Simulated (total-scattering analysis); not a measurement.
# Pair distribution function of liquid tetramethoxysilane

Liquid tetramethoxysilane at 360 K, in a periodic box of 735 atoms; classical molecular dynamics, MMFF94 bonds, angles, torsions, charges and radii (Halgren, J. Comput. Chem. 17, 490 (1996)) in harmonic and 12-6 forms. The density is 1.03 g/cm³ at fixed volume. All curves are averages over 8.4 ps.

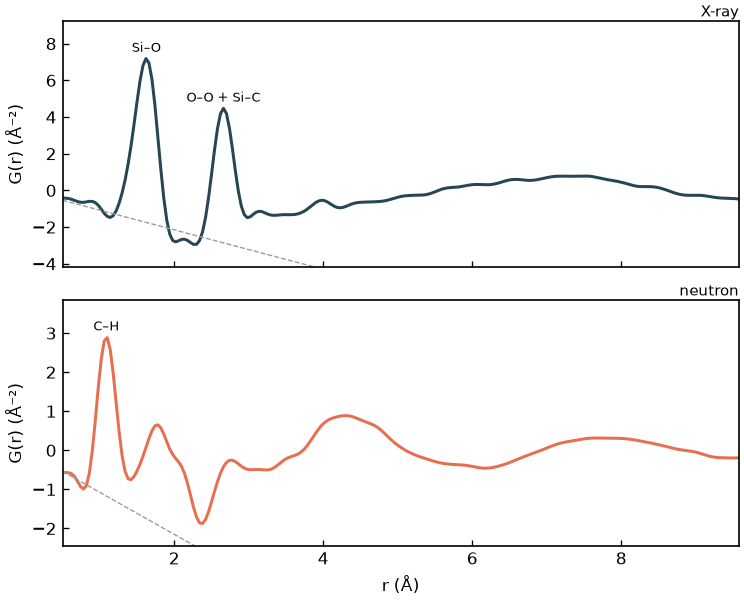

In the X-ray curve the peak at 1.62 Å comes mainly from Si–O pairs and that at 2.66 Å from O–O and Si–C pairs together. In the neutron curve the peak at 1.09 Å comes mainly from C–H pairs. X-rays bring out C–O (23 % of their weight at Q = 0, 7 % for neutrons), neutrons H–H (36 % against 2 %). Hydrogen is taken as deuterium. At small r no two atoms meet, and G(r) follows −4πρ₀r (dashed) with ρ₀ = 0.0856 atoms per Å³. Measured curves are checked by that slope. The curves include the broadening of a measurement up to Q = 20 Å⁻¹ with a Lorch window.

Cost of the run (LAMMPS, dynamics of 48300 steps in all, SiH12C4O4, 735 atoms): 1.8 min of wall time on 1 thread of Arm Neoverse V2, shared host.

[The MMFF94 radii named for the starting cell were scaled by 0.96; in molecules described by MMFF94, hydrogen bound to N, O or S took a small fixed 12-6 site in their place.]
